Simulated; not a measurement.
# P_O in Al₂O₃ by LDA and PBEsol

P on an O site (P_O) in Al₂O₃ (R3̄c), in a supercell of 80 atoms, run with LDA and with PBEsol, both on PBEsol geometries. Chemical potentials are those of the pure elements in each functional. For O that is the O-rich limit. Other conditions shift all charge states alike, by an amount that depends on the compounds of P too. Each panel has its own valence edge at zero. The table lists the levels that lie inside the gap in both.

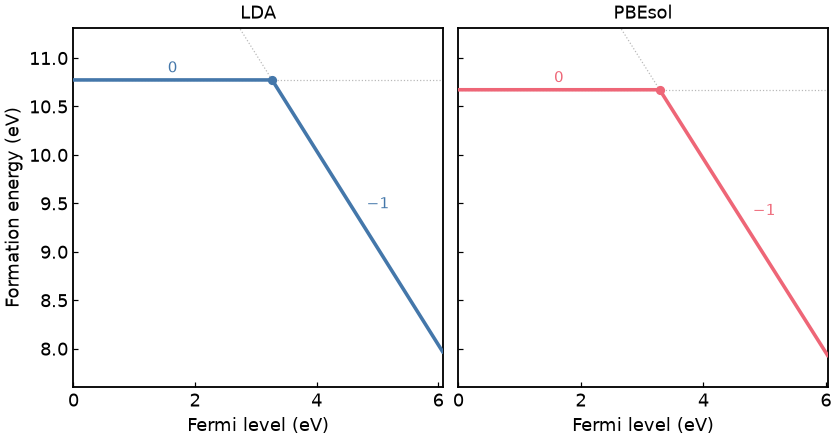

| level above the valence edge (eV) | LDA | PBEsol |
| --- | --- | --- |
| ε(0/−1) | 3.27 | 3.29 |
| gap | 6.07 | 6.03 |

The gap goes from 6.07 to 6.03 eV. Through the gap the lowest state goes 0 → −1 in both. ε(0/−1) moves up by 0.02 eV, counted from each one's valence edge. Under these conditions the neutral defect costs 10.77 eV in LDA and 10.67 eV in PBEsol. Charge states from 0 to −1 were run. Dotted lines continue the other charge states.

Values given without a source come from calculations.

Measured cost of this study's runs, whether or not they are used above, all on 2 threads of Arm Neoverse V2, shared host:

| run | level | formula | atoms | charge | k-mesh | cutoff | wall time |
| --- | --- | --- | --- | --- | --- | --- | --- |
| cell relaxation | PBEsol | Al2O3 | 10 | 0 | 7×7×7 | 420 eV | 21 s |
| DFPT phonons | PBEsol | Al2O3 | 10 | 0 | 6×6×6 | 420 eV | 2.9 min |
| relaxation of atoms | PBEsol | Al32PO47 | 80 | -1 | 1×1×1 | 420 eV | 92 s |
| relaxation of atoms | PBEsol, spin-polarised | Al32PO47 | 80 | 0 | 1×1×1 | 420 eV | 3 min |
| relaxation of atoms | PBEsol | Al2O3 | 10 | 0 | 2×2×2 | 420 eV | 0.99 s |
| SCF, from a saved state | PBEsol | Al32PO47 | 80 | -1 | 1×1×1 | 420 eV | 19 s |
| SCF and fields at the nuclei, from a saved state | PBEsol, spin-polarised | Al32PO47 | 80 | 0 | 1×1×1 | 420 eV | 52 s |
| SCF and bands | PBEsol | Al2O3 | 10 | 0 | 2×2×2 | 420 eV | 4.6 s |
| place-levels (post-processing) | PBEsol | Al32PO47 | 80 | 0 | – | – | 0.13 s |
| SCF | LDA | Al32PO47 | 80 | -1 | 1×1×1 | 420 eV | 36 s |
| SCF and fields at the nuclei | LDA, spin-polarised | Al32PO47 | 80 | 0 | 1×1×1 | 420 eV | 85 s |
| SCF and bands | LDA | Al2O3 | 10 | 0 | 2×2×2 | 420 eV | 4.8 s |
| place-levels (post-processing) | LDA | Al32PO47 | 80 | 0 | – | – | 0.13 s |

Each time is that of one step. Some steps read the files of earlier runs, which need not all be listed here.
